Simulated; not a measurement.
# A sum rule for GeS

GeS, orthorhombic, space group Pnma (No. 62), with a = 10.481 Å, b = 3.646 Å and c = 4.299 Å. The run used PBEsol, for independent particles, on a mesh of 2 × 6 × 6 k-points, with Gaussian lines of 0.17 eV full width. The field points along the crystal's 4.30 Å period.

All transitions between bands add to the electrons' share of the dielectric constant, ε∞, each weighted by the inverse of its energy.

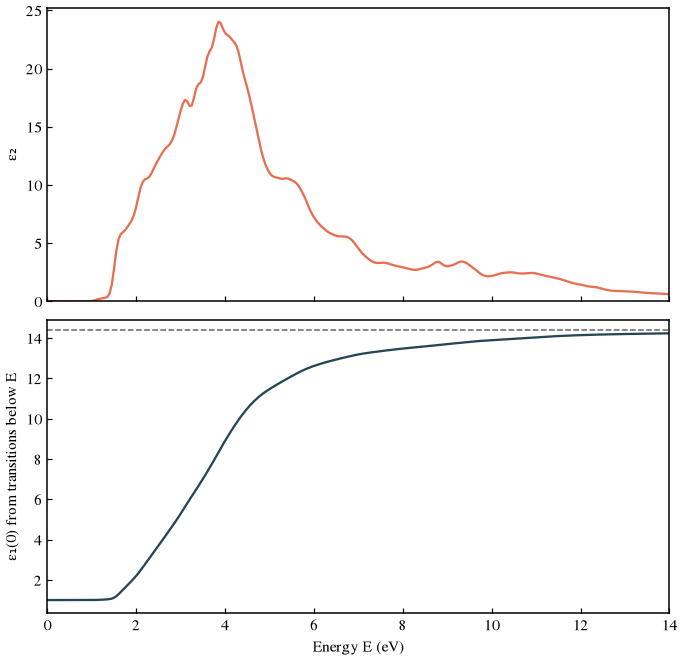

The lower curve adds up the transitions by ε₁(0) = 1 + (2/π) ∫ ε₂(E)/E dE, from zero to the energy on the axis. The dashed line marks where the run's own curve of ε₁ starts, 14.39. Half of what exceeds 1 is reached at 3.7 eV; transitions above 8 eV add 0.91. The integral ends at 14.23, so a small part comes from transitions beyond the plot. Weighted with E instead of 1/E, the same integral counts electrons: up to 14 eV it comes to 8.1 electrons for each GeS.

Local fields, left out here, as a rule lower ε∞. Since PBEsol tends to underestimate gaps, a measured ε∞ is probably lower.

Values given without a source come from calculations.

The run (SCF and optical response, PBEsol, GeS, 8 atoms, k-mesh 3×7×6, cutoff 420 eV, dense mesh 2×6×6) took 2.2 min on 4 threads of Intel Xeon at 2.50GHz (Skylake/Cascade Lake), shared host.
